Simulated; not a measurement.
# Bands of MnO₂ along high-symmetry lines by spin

MnO₂ in the trigonal space group P3̄m1, a = 2.850 Å and c = 4.360 Å. Computed with LDA+U (a plane-wave cutoff of 420 eV and 12 × 12 × 6 k-points). The cell of 3 atoms carries a moment of 3.00 μB. Zero is the Fermi level, the same for both spins.

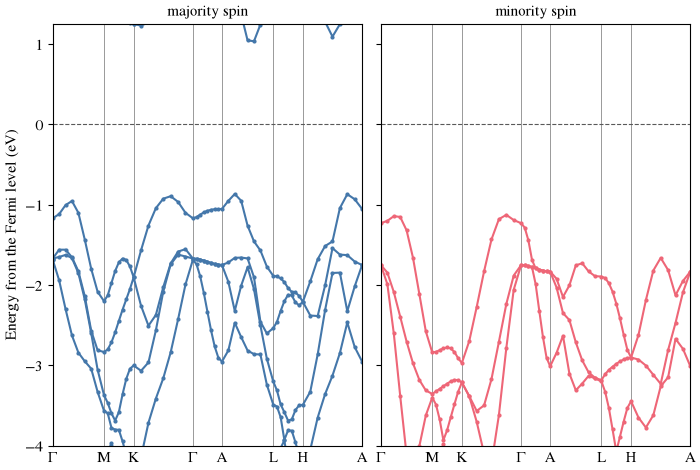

The majority spin has a gap of 1.90 eV at the Fermi level on these lines, from −0.86 to 1.04 eV. The minority spin has a gap of 2.65 eV at the Fermi level on these lines, from −1.12 to 1.52 eV. The bands are those of this one magnetic state; whether another order of the moments lies lower isn't tested here. The structure is taken as given: this run doesn't tell whether it is the form that the compound takes at room conditions.

Wall times of the underlying runs (LDA+U, spin-polarised, MnO2, 3 atoms, k-mesh 12×12×6, cutoff 420 eV), all on 2 threads of Arm Neoverse V2, shared host:

| run | dense mesh | wall time |
| --- | --- | --- |
| cell relaxation | – | 26 s |
| SCF, dense-mesh levels and bands, from a saved state | 18×18×10 | 12 s |
